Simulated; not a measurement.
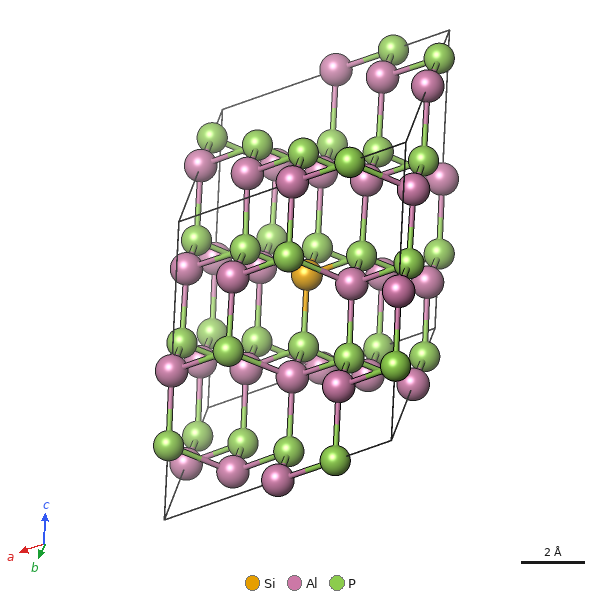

Ball-and-stick drawing of the structure, looking from a general direction. The supercell is drawn as a box. The host is AlP, in a cell of 32 sites, and the cell is neutral.

**What imperfection does the supercell contain?**

Silicon on an aluminium site (a substitutional impurity). It is bonded to four P in a tetrahedral arrangement at about 2.3 Å.

Calculation details: DFT PBE, scalar-relativistic, plane waves, PAW; a kinetic-energy cutoff of 420 eV, the zone sampled with 1×1×1 points, Gaussian smearing of 0.01 eV, collinear spins.

**Does the calculation give a net moment?**

Yes, 1.0 μB in the cell.

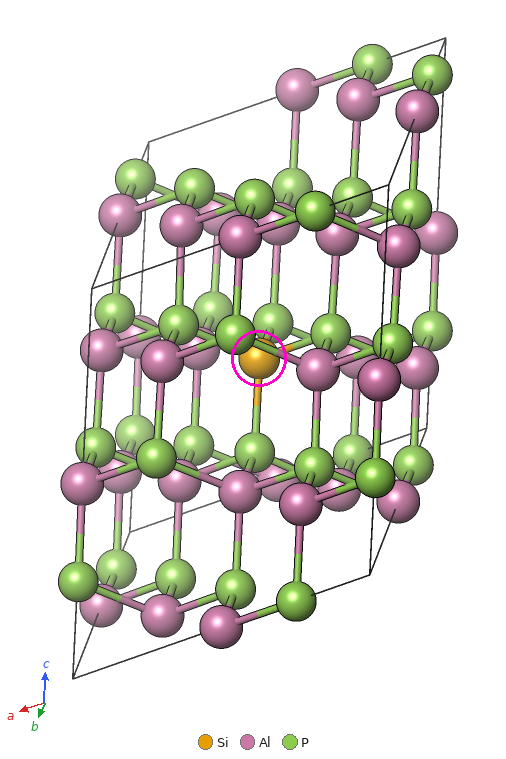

The same cell with a ring at the defect's site.

The atoms were relaxed in the host's cell with DFT PBE, scalar-relativistic, plane waves, PAW.

Timing: the PBE relaxation behind this (32 atoms in its input) took 19 s (wall time) on 4 threads of Arm Neoverse V1, with a peak memory of 0.79 GiB. The machine was shared, so the time is rough. The program was a development build.
